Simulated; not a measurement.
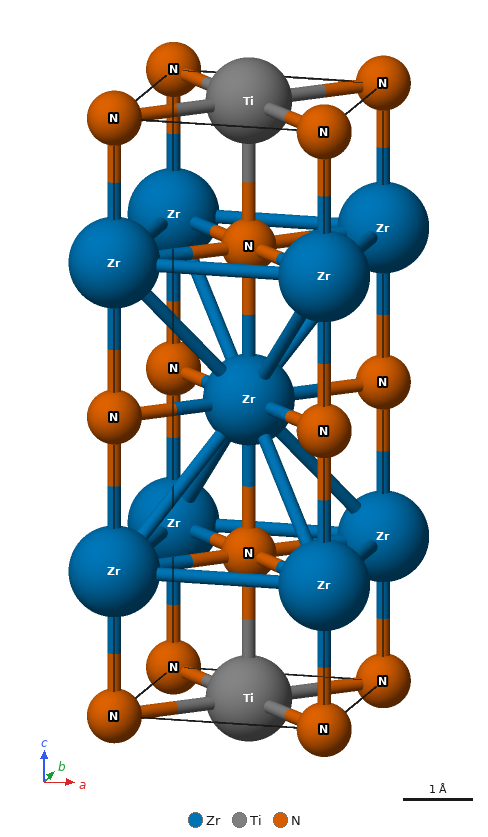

A ball-and-stick rendering, viewed slightly off an axis. The frame is the conventional unit cell; atoms at its boundary are shown with their periodic copies. Cell: a = 3.20 Å, b = 3.20 Å, c = 9.03 Å, α = 90.00°, β = 90.00°, γ = 90.00°.

Starting structure: a structure type filled with these elements by a generator (whether the compound takes this form wasn't checked). Earlier steps of the study may have refined or changed the cell and positions. It was run through an electronic-structure code as a DFT input.

Caption:

Answer. Its composition is Zr3TiN4. The atoms follow space group P4/mmm (No. 123); the Bravais lattice is primitive tetragonal. Atoms per cell: 8 (3 Zr, 1 Ti, 4 N).

Setup: DFT PBE, scalar-relativistic, plane waves, PAW; a basis cut at 420 eV, Brillouin-zone sampling on a 12×12×4 mesh, Gaussian smearing of 0.1 eV, no spin polarisation.

What does the calculation say: metal or gapped?

Answer. A metal: bands cross the Fermi level.

How charged are the atoms, by the Bader scheme?

Answer. Zr +1.90 to +1.95 e; Ti +1.66 e; N -1.89 to -1.82 e.

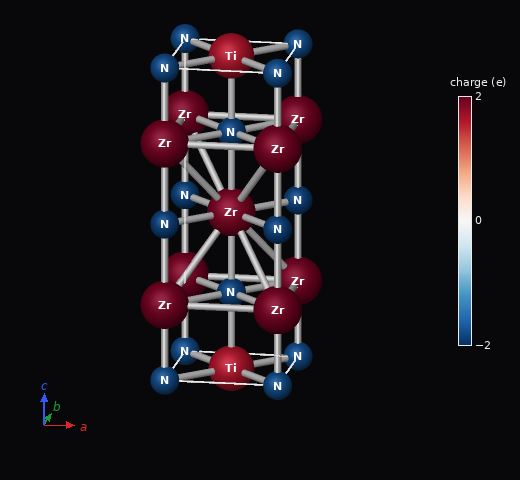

The atoms coloured by those charges. The run's cell of 8 atoms is drawn.

Is the structure relaxed at this level of theory?

Answer. Yes. All forces vanish to within 0.01 eV/Å. The pressure is 0.0 GPa, close to zero.

Cost: the PBE single point behind this (8 atoms in its input) took 3 min (wall time) on one thread of Arm Neoverse N1, with a peak memory of 0.67 GiB. Command: `dft run input.yaml --threads 1 --pin off --max-ram 2560MiB --backend cpu --events-out ev --progress --plain --runs-dir out`. The host was shared, so the time is rough. The program was a development build.
